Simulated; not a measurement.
# Heat capacity of Na from its phonons

Na in the hexagonal space group P6₃/mmc, a = 3.726 Å and c = 6.054 Å. The phonons behind the curve were computed with PBEsol by density-functional perturbation theory on 3 × 3 × 2 wavevectors, at the computed lattice constants.

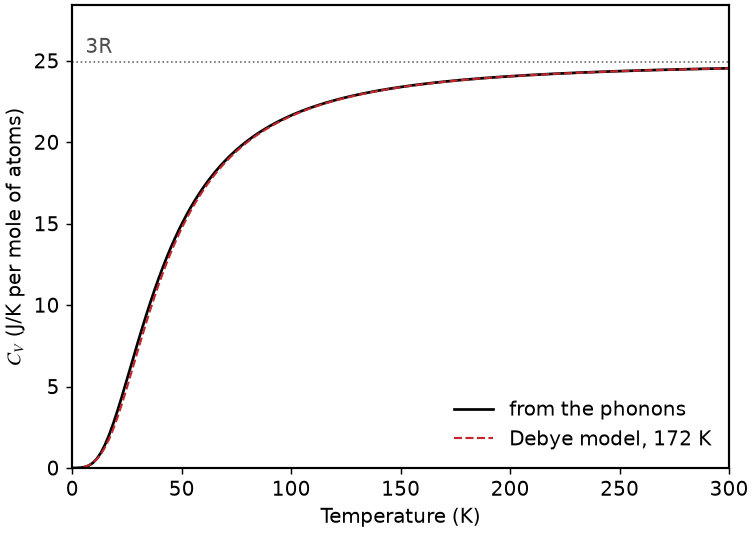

At 300 K the heat capacity is 24.5 J/K per mole of atoms, 98 % of the classical 3R = 24.9. It passes half of the classical value at 42 K. The highest phonon frequency is 133 cm⁻¹, which corresponds to 191 K: far below that temperature the stiffest modes are hardly excited. The dashed line is a Debye model with 172 K, taken from the second moment of the spectrum. It departs most near 28 K, where it is 0.5 J/K lower than the sum over the computed modes. The calculation is harmonic and at constant volume, so a measured heat capacity at constant pressure lies somewhat higher at high temperature.

Na normally takes another structure (Im3̄m).

Run time: 2.4 min on 4 threads of Arm Neoverse V1, shared host (DFPT phonons, PBEsol, Na, 2 atoms, k-mesh 15×15×8, cutoff 420 eV, q-mesh 3×3×2).
